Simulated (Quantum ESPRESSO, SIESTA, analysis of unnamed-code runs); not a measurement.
# In_Ca in CaF2 (Fm-3m): how far do the levels depend on the k-points? (SIESTA), part 2 of 3

Question: at which Fermi levels does In_Ca in CaF2 (Fm-3m) change its charge, and how much of the answer depends on the k-points? The model is a cell of 81 host atoms with 1 Ca taken out and 1 In put in.

SIESTA 5.4.2; SIESTA numerical-orbital DFT, PBEsol, DZP basis, PseudoDojo 0.4.1 potentials converted to PSML; charged supercells in a uniform background, point-charge correction with alignment at far sites.

So far. Step 2 (Band edges): The gap at this level is 6.52 eV.

## 3. Relaxing each charge state

Level of this step: SIESTA numerical-orbital DFT, PBEsol, DZP basis, PseudoDojo 0.4.1 potentials converted to PSML; relaxation of all atoms of a defect supercell (SIESTA).

Each state starts from the atoms near the defect displaced at random, so that no symmetry of the ideal site is imposed. An odd electron count needs spin polarisation, and the total moment is held fixed to keep the state apart from its neighbours in spin. Charge 0 is shown in full.

File defect.fdf:

```
SystemName                      Ca26InF54
SystemLabel                     defect
NumberOfSpecies                 3
NumberOfAtoms                   81
%block ChemicalSpeciesLabel
  1   20 Ca
  2    9 F
  3   49 In
%endblock ChemicalSpeciesLabel
LatticeConstant                 1.0 Ang
%block LatticeVectors
     0.000474000     8.266131000     8.266131000
     8.266131000     0.000474000     8.266131000
     8.266131000     8.266131000     0.000474000
%endblock LatticeVectors
AtomicCoordinatesFormat         Fractional
%block AtomicCoordinatesAndAtomicSpecies
     0.000000000     0.000000000     0.000000000  1
     0.250000423     0.250000423     0.250000423  2
     0.083332910     0.083332910     0.083332910  2
     0.000000000     0.000000000     0.333333333  1
     0.250000423     0.250000423     0.583333757  2
     0.083332910     0.083332910     0.416666243  2
     0.002779867    -0.004054940     0.664895191  1
     0.250000423     0.250000423     0.916667090  2
     0.083332910     0.083332910     0.749999577  2
     0.000000000     0.333333333     0.000000000  1
     0.250000423     0.583333757     0.250000423  2
     0.083332910     0.416666243     0.083332910  2
     0.000000000     0.333333333     0.333333333  1
     0.252520770     0.586099249     0.578614578  2
     0.083332910     0.416666243     0.416666243  2
     0.000000000     0.333333333     0.666666667  1
     0.250314725     0.588092406     0.913430538  2
     0.083332910     0.416666243     0.749999577  2
     0.002225937     0.662872043    -0.002044488  1
     0.250000423     0.916667090     0.250000423  2
     0.083332910     0.749999577     0.083332910  2
     0.000000000     0.666666667     0.333333333  1
     0.249434783     0.919434779     0.578614313  2
     0.083332910     0.749999577     0.416666243  2
    -0.002090839     0.665983819     0.671788888  1
     0.250000423     0.916667090     0.916667090  2
     0.085305543     0.753340043     0.749269500  2
     0.333333333     0.000000000     0.000000000  1
     0.583333757     0.250000423     0.250000423  2
     0.416666243     0.083332910     0.083332910  2
     0.338285498    -0.000596434     0.330100534  1
     0.583333757     0.250000423     0.583333757  2
     0.416666243     0.083332910     0.416666243  2
     0.337452739     0.000340200     0.666622976  1
     0.583333757     0.250000423     0.916667090  2
     0.416666243     0.083332910     0.749999577  2
     0.329144097     0.337355013    -0.001110773  1
     0.583333757     0.583333757     0.250000423  2
     0.416666243     0.416666243     0.083332910  2
     0.333333333     0.333333333     0.333333333  1
     0.587687379     0.579336166     0.584048354  2
     0.416666243     0.416666243     0.416666243  2
     0.336058566     0.335017625     0.667342903  1
     0.583333757     0.583333757     0.916667090  2
     0.414550836     0.419488723     0.746189279  2
     0.329104551     0.665173309     0.003091476  1
     0.583333757     0.916667090     0.250000423  2
     0.416666243     0.749999577     0.083332910  2
     0.338284930     0.664658168     0.333223180  1
     0.583333757     0.916667090     0.583333757  2
     0.415154954     0.745881379     0.420347572  2
     0.332157641     0.671415306     0.663108595  3
     0.583333757     0.916667090     0.916667090  2
     0.411867300     0.753357275     0.751510558  2
     0.666666667     0.000000000     0.000000000  1
     0.916667090     0.250000423     0.250000423  2
     0.749999577     0.083332910     0.083332910  2
     0.666666667     0.000000000     0.333333333  1
     0.916667090     0.250000423     0.583333757  2
     0.749999577     0.083332910     0.416666243  2
     0.666666667     0.000000000     0.666666667  1
     0.916667090     0.250000423     0.916667090  2
     0.749999577     0.083332910     0.749999577  2
     0.666666667     0.333333333     0.000000000  1
     0.916667090     0.583333757     0.250000423  2
     0.749999577     0.416666243     0.083332910  2
     0.666666667     0.333333333     0.333333333  1
     0.916667090     0.583333757     0.583333757  2
     0.749999577     0.416666243     0.416666243  2
     0.663696806     0.332331553     0.665580400  1
     0.916667090     0.583333757     0.916667090  2
     0.749999577     0.416666243     0.749999577  2
     0.666666667     0.666666667     0.000000000  1
     0.916667090     0.916667090     0.250000423  2
     0.749999577     0.749999577     0.083332910  2
     0.671782642     0.665335663     0.330579483  1
     0.916667090     0.916667090     0.583333757  2
     0.749999577     0.749999577     0.416666243  2
     0.670262296     0.668758193     0.662574801  1
     0.916667090     0.916667090     0.916667090  2
     0.749999577     0.749999577     0.749999577  2
%endblock AtomicCoordinatesAndAtomicSpecies
%block kgrid.MonkhorstPack
    1   0   0  0.25
    0   1   0  0.25
    0   0   1  0.25
%endblock kgrid.MonkhorstPack
XC.Functional                   GGA
XC.Authors                      PBEsol
PAO.BasisSize                   DZP
PAO.EnergyShift                 0.005 Ry
Mesh.Cutoff                     300 Ry
Spin                            polarized
%block DM.InitSpin
    17   0.200
    23   0.200
    27   0.200
    51   0.200
    52   0.200
%endblock DM.InitSpin
Spin.Fix                        true
Spin.Total                      1.0
OccupationFunction              FD
ElectronicTemperature           0.01 eV
MaxSCFIterations                150
SCF.MustConverge                true
SCF.Mixer.Method                Pulay
SCF.Mixer.Weight                0.1
SCF.Mixer.History               10
SCF.DM.Tolerance                3.0e-4
SCF.H.Tolerance                 3.0e-3 eV
WriteForces                     true
Charge.Mulliken                 end
SaveRho                         true
SaveElectrostaticPotential      true
Charge.Hirshfeld                end
Charge.Voronoi                  end
MD.TypeOfRun                    Broyden
MD.Steps                        90
MD.MaxForceTol                  0.04 eV/Ang
MD.MaxDispl                     0.15 Ang
WriteCoorStep                   true
AtomCoorFormatOut               Fractional
```

Run with:

```console
OMP_NUM_THREADS=1 siesta defect.fdf > defect.out
```

Log:

```text
Version         : 5.4.2

                           ***********************
                           *  WELCOME TO SIESTA  *
                           ***********************

[...]
reinit: Reading from file defect.fdf

reinit: -----------------------------------------------------------------------
reinit: System Name: Ca26InF54
reinit: -----------------------------------------------------------------------
reinit: System Label: defect
reinit: -----------------------------------------------------------------------

[...]
initatom: Reading input for the pseudopotentials and atomic orbitals ----------
Species number:   1 Atomic number:   20 Label: Ca
Species number:   2 Atomic number:    9 Label: F
Species number:   3 Atomic number:   49 Label: In

[... pseudopotential checks and orbital generation ...]

prinput: Basis input

PAO.BasisType split

%block ChemicalSpeciesLabel
    1   20 Ca                      # Species index, atomic number, species label
    2    9 F                       # Species index, atomic number, species label
    3   49 In                      # Species index, atomic number, species label
%endblock ChemicalSpeciesLabel

%block PAO.Basis                 # Define Basis set
# WARNING: This information might be incomplete!
Ca                    4                    # Species label, number of l-shells
 n=3   0   1                         # n, l, Nzeta
   3.400
   1.000
 n=4   0   2                         # n, l, Nzeta
   9.113      6.702
   1.000      1.000
 n=3   1   1                         # n, l, Nzeta
   3.897
   1.000
 n=4   1   1                         # n, l, Nzeta
   9.113
   1.000
F                     2                    # Species label, number of l-shells
 n=2   0   2                         # n, l, Nzeta
   3.462      2.100
   1.000      1.000
 n=2   1   2 P   1                   # n, l, Nzeta, Polarization, NzetaPol
   4.300      2.583
   1.000      1.000
In                    4                    # Species label, number of l-shells
 n=5   0   2                         # n, l, Nzeta
   6.602      4.626
   1.000      1.000
 n=5   1   2                         # n, l, Nzeta
   9.113      6.536
   1.000      1.000
 n=4   2   1                         # n, l, Nzeta
   3.897
   1.000
 n=5   2   1                         # n, l, Nzeta
   9.113
   1.000
%endblock PAO.Basis

prinput: ----------------------------------------------------------------------

coor:   Atomic-coordinates input format  =     Fractional

[...]
siesta: System type = bulk

initatomlists: Number of atoms, orbitals, and projectors:     81   954  1188

[... echo of the settings ...]

siesta: k-grid: Number of k-points = 1
siesta: k-points from Monkhorst-Pack grid
siesta: k-cutoff (effective) =     5.845 Ang
siesta: k-point supercell and displacements
siesta: k-grid:     1     0     0      0.250
siesta: k-grid:     0     1     0      0.250
siesta: k-grid:     0     0     1      0.250

diag: Algorithm                                     = D&C
diag: Absolute tolerance                            =  0.100E-15
diag: Orthogonalization factor                      =  0.100E-05

superc: Internal auxiliary supercell:     3 x     3 x     3  =      27
superc: Number of atoms, orbitals, and projectors:   2187  25758  32076

                     ====================================
                        Begin Broyden opt. move =      0
                     ====================================

[...]
superc: Internal auxiliary supercell:     3 x     3 x     3  =      27
superc: Number of atoms, orbitals, and projectors:   2187  25758  32076

outcell: Unit cell vectors (Ang):
        0.000474    8.266131    8.266131
        8.266131    0.000474    8.266131
        8.266131    8.266131    0.000474

outcell: Cell vector modules (Ang)   :   11.690075   11.690075   11.690075
outcell: Cell angles (23,13,12) (deg):     59.9962     59.9962     59.9962
outcell: Cell volume (Ang**3)        :   1129.5345
[...]
Initializing Density Matrix...

[...]
DM filled with atomic data (user-defined):

InitMesh: MESH = 100 x 100 x 100 = 1000000
InitMesh: Mesh cutoff (required, used) =   300.000   303.343 Ry

[...]
iscf     Eharris(eV)        E_KS(eV)     FreeEng(eV)     dDmax     Ef_up Ef_dn(eV) dHmax(eV)
   scf:    1   -65260.842607   -65335.792287   -65335.792287  0.834597 -4.649420-11.262485  7.187658
[...]
scf:    2   -65360.991853   -65348.900116   -65348.900116  0.081784 -3.828295-10.316310  5.527608
[...]
scf:    3   -65373.116262   -65367.354245   -65367.354245  0.237901 -4.576066 -8.927198  0.591010
[...]
scf:    4   -65367.680540   -65367.563332   -65367.563332  0.023383 -4.645420 -8.998236  0.490379
[...]
scf:    5   -65367.718734   -65367.653605   -65367.653605  0.035569 -4.937287 -9.298970  0.277547
[...]
scf:    6   -65367.665493   -65367.661051   -65367.661051  0.005261 -4.937995 -9.300449  0.057240
[...]
scf:    7   -65367.650435   -65367.657912   -65367.657912  0.003701 -4.920041 -9.282410  0.093381
[...]
scf:    8   -65367.662638   -65367.661970   -65367.661970  0.005101 -4.907179 -9.269685  0.018395
[...]
scf:    9   -65367.662149   -65367.662068   -65367.662068  0.000360 -4.906520 -9.269036  0.009936
[...]
scf:    3   -65367.923953   -65367.923653   -65367.923653  0.001524 -4.807820 -9.165292  0.005220
[...]
scf:    4   -65367.923666   -65367.923661   -65367.923661  0.000248 -4.807871 -9.165350  0.001549
     spin moment: {S} , |S| = {        0.0        0.0    1.00000 }     1.00000

SCF Convergence by DM+H criterion
[...]
SCF cycle converged after 4 iterations

[...]
siesta: E_KS(eV) =           -65367.9237

siesta: Atomic forces (eV/Ang):
     1    0.006355    0.000203   -0.002161
     2    0.002744    0.003573   -0.000595
     3   -0.003006   -0.007098    0.008670
     4    0.002178   -0.008169    0.005507
     5   -0.006531   -0.006512    0.001582
     6    0.008320    0.007425    0.001439
     7    0.000403    0.001215   -0.005999
     8   -0.003347    0.001987    0.000260
     9    0.017244   -0.004553   -0.000728
    10    0.006431    0.001886    0.003009
[...]
77    0.000797   -0.008942    0.002436
    78    0.002551    0.000285   -0.001831
    79   -0.002831   -0.004535    0.001820
    80    0.005083    0.007377    0.003917
    81    0.003960   -0.005347    0.005715
   Tot    0.020898   -0.005876    0.020921
   Max    0.027302
   Res    0.006703    sqrt( Sum f_i^2 / 3N )
   Max    0.027302    constrained

Stress tensor Voigt[x,y,z,yz,xz,xy] (kbar):       -0.65       -0.67       -0.68       -0.10       -0.07       -0.07
[...]
outcoor: Relaxed atomic coordinates (fractional):
    0.00002998    0.00004074   -0.00012888   1       1  Ca
    0.25017646    0.25027352    0.24956925   2       2  F
    0.08347439    0.08317660    0.08341423   2       3  F
    0.00031213   -0.00023972    0.33326425   1       4  Ca
    0.24993649    0.25048742    0.58322280   2       5  F
    0.08361185    0.08356944    0.41580033   2       6  F
   -0.00010062    0.00076877    0.66602512   1       7  Ca
    0.25000907    0.25013127    0.91645824   2       8  F
    0.08361604    0.08343590    0.74962128   2       9  F
   -0.00001631    0.33328185   -0.00009400   1      10  Ca
    0.24998360    0.58315617    0.25027311   2      11  F
    0.08328164    0.41668463    0.08328253   2      12  F
    0.00032563    0.33314672    0.33316878   1      13  Ca
    0.24900652    0.58322554    0.58180700   2      14  F
    0.08342448    0.41633260    0.41681709   2      15  F
   -0.00001117    0.33337587    0.66669442   1      16  Ca
[...]
-0.00024710    0.66681984    0.00009341   1      19  Ca
[...]
0.00021165    0.66647154    0.33351475   1      22  Ca
[...]
-0.00021701    0.66680136    0.66654080   1      25  Ca
[...]
0.33341954    0.00018347   -0.00013501   1      28  Ca
[...]
0.33379065    0.66786117    0.66552491   3      52  In
[...]
0.66683626    0.33321280    0.33316739   1      67  Ca
[...]
0.66708665    0.33297907    0.66637761   1      70  Ca
[...]
0.66675067    0.66658400   -0.00012132   1      73  Ca
[...]
0.75031189    0.74993806    0.08298515   2      75  F
    0.66801834    0.66613746    0.33267843   1      76  Ca
    0.91663907    0.91665243    0.58337913   2      77  F
    0.75074797    0.75005126    0.41617140   2      78  F
    0.66729902    0.66676059    0.66659834   1      79  Ca
    0.91659850    0.91688997    0.91635113   2      80  F
    0.75005158    0.74995516    0.75014534   2      81  F

[...]
siesta: Final energy (eV):
siesta:  Band Struct. =  -13710.099132
siesta:       Kinetic =   34342.630158
siesta:       Hartree =   16788.606464
[...]
siesta:         Exch. =  -12784.809394
siesta:         Corr. =    -931.734780
[...]
siesta:   Exch.-corr. =  -13716.544175
siesta:  Ion-electron =  -67301.688950
siesta:       Ion-ion =  -35480.927158
[...]
siesta:         Total =  -65367.923661
siesta:      Fermi_up =      -4.807871
siesta:      Fermi_dn =      -9.165350

siesta: Stress tensor (static) (eV/Ang**3):
siesta:    -0.000406   -0.000045   -0.000042
siesta:    -0.000045   -0.000420   -0.000064
siesta:    -0.000042   -0.000064   -0.000423

siesta: Cell volume =       1129.534472 Ang**3

siesta: Pressure (static):
siesta:                Solid            Molecule  Units
siesta:           0.00000453          0.00000410  Ry/Bohr**3
siesta:           0.00041626          0.00037672  eV/Ang**3
siesta:           0.66692038          0.60356840  kBar

[...]
mulliken: Qtot =      326.000

[...]
mulliken: Qtot =      325.000

Mulliken Atomic Populations:
Atom #   charge [q] valence [e]      Sz [e]  Species
     1     1.287928    8.712072   -0.002278  Ca
     2    -0.646862    7.646862   -0.000048  F
     3    -0.645703    7.645703    0.000047  F
     4     1.288638    8.711362   -0.002299  Ca
     5    -0.645971    7.645971    0.000099  F
     6    -0.645697    7.645697    0.000380  F
     7     1.335651    8.664349    0.005897  Ca
     8    -0.644337    7.644337    0.000406  F
     9    -0.644449    7.644449    0.000402  F
    10     1.288120    8.711880   -0.002220  Ca
    11    -0.645873    7.645873    0.000098  F
    12    -0.645538    7.645538    0.000368  F
    13     1.290882    8.709118    0.002326  Ca
    14    -0.572502    7.572502    0.033568  F
    15    -0.645016    7.645016    0.000010  F
    16     1.296332    8.703668    0.002282  Ca
[...]
19     1.334835    8.665165    0.005978  Ca
[...]
22     1.296471    8.703529    0.002265  Ca
[...]
25     1.325783    8.674217    0.004385  Ca
[...]
28     1.296376    8.703624    0.002258  Ca
[...]
52     0.205184   12.794816    0.651185  In
[...]
67     1.288669    8.711331   -0.002270  Ca
[...]
70     1.335446    8.664554    0.005873  Ca
[...]
73     1.296738    8.703262    0.002249  Ca
[...]
75    -0.646815    7.646815   -0.000048  F
    76     1.335911    8.664089    0.005989  Ca
    77    -0.644634    7.644634    0.000407  F
    78    -0.644494    7.644494    0.000403  F
    79     1.325736    8.674264    0.004400  Ca
    80    -0.645213    7.645213    0.000378  F
    81    -0.645844    7.645844    0.000098  F
 Total     0.000000                1.000000

[...]
Job completed
```

The steps and moves of this run count from the displaced start.

Step by step:

```
step  energy less that of the first step (eV)  largest force (eV/Å)
   0                                   0.0000                0.6537
   1                                  -0.1088                0.4958
   2                                  -0.2292                0.2309
   3                                  -0.2535                0.0970
   4                                  -0.2571                0.0663
   5                                  -0.2616                0.0352
```

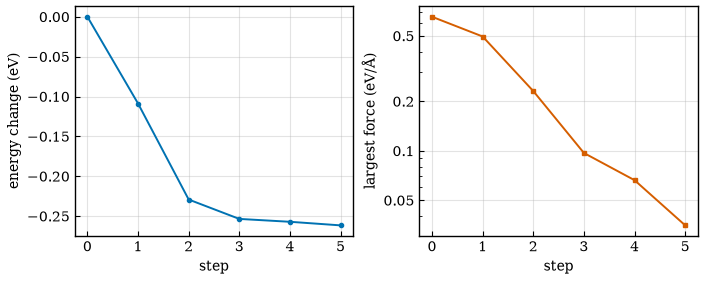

Energy and largest force along the relaxation.

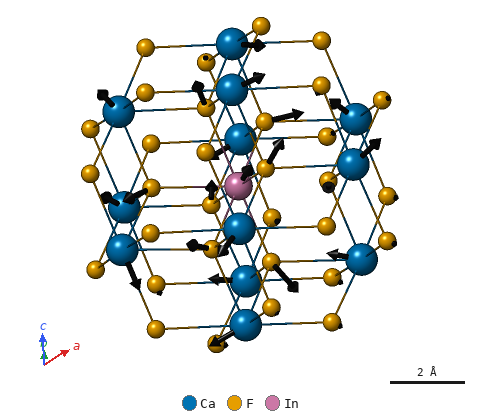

Displacements in the relaxation near the centre, exaggerated; the longest in the cell stands for 0.08 Å.

The atoms that moved most (Å):

```
atom      dx      dy      dz  length
 F51  -0.019  -0.027   0.070   0.078
 F17   0.005   0.034  -0.051   0.061
 F27  -0.008  -0.026  -0.049   0.056
 F45  -0.004   0.053  -0.013   0.054
 F54  -0.020   0.037   0.035   0.054
 Ca7   0.049  -0.014   0.016   0.054
 F14   0.003  -0.003  -0.053   0.053
Ca19   0.050  -0.003   0.012   0.052
```

Neighbours of In52 at the end:

```csv
atom,distance (Å)
F51,2.407
F27,2.410
F45,2.411
F54,2.412
F23,2.415
F14,2.416
F17,2.418
F41,2.423
```

Energies on the run's own zero. States near gap, by row:

```
spin  k  band  energy (eV)  filled by count
  up  0   322       -9.821                1
  up  0   323       -9.786                1
  up  0   324       -9.783                1
  up  0   325       -9.782                1
  up  0   326       -5.724                1
  up  0   327       -2.748                0
  up  0   328       -1.663                0
  up  0   329       -1.356                0
  up  0   330       -1.349                0
down  0   321       -9.812                1
down  0   322       -9.812                1
down  0   323       -9.776                1
down  0   324       -9.776                1
down  0   325       -9.775                1
down  0   326        -5.28                0
down  0   327       -2.721                0
down  0   328       -1.618                0
down  0   329       -1.206                0
```

The states that were run, at one point at (¼, ¼, ¼), on 1 MPI rank of Arm Neoverse V1, shared host:

```
charge  moment (μB)    outcome  structures computed  largest displacement of a host atom from its site (Å)  lowest empty less highest filled level (eV)
    +1            0  converged                    8                                                   0.16                                         5.05
     0            1  converged                    6                                                   0.04                                         0.44
```

Against the host's sites the lattice moves most at charge +1 (0.16 Å); the smallest move among the states is 0.04 Å.

(Continued in part 3 of 3.)

[Logs are printed without paths, hosts, clocks, repeated set-up lines and the standing remarks that a program may print on its own settings, such as how far it seeks lower states.]

[Hosts, paths, dates, database ids (printed as entryN), source tags and the programs' standing remarks are cut or masked in the printed files.]

[For some hosts the program warned that the k-mesh of the response run may be too coarse for force constants and the static dielectric constant; such warnings are not shown here.]

[Charge tables in the logs are Mulliken or Hirshfeld populations, whose sizes and signs can differ; where basis functions stand at a vacancy, SIESTA counts their charge against the missing atom's valence.]

[In relaxation paths of CP2K, step 0 can be the structure after the first move, since the trajectory file begins there, and the last row can be the final structure solved once more.]

[This study's Quantum ESPRESSO runs used version 7.5.]
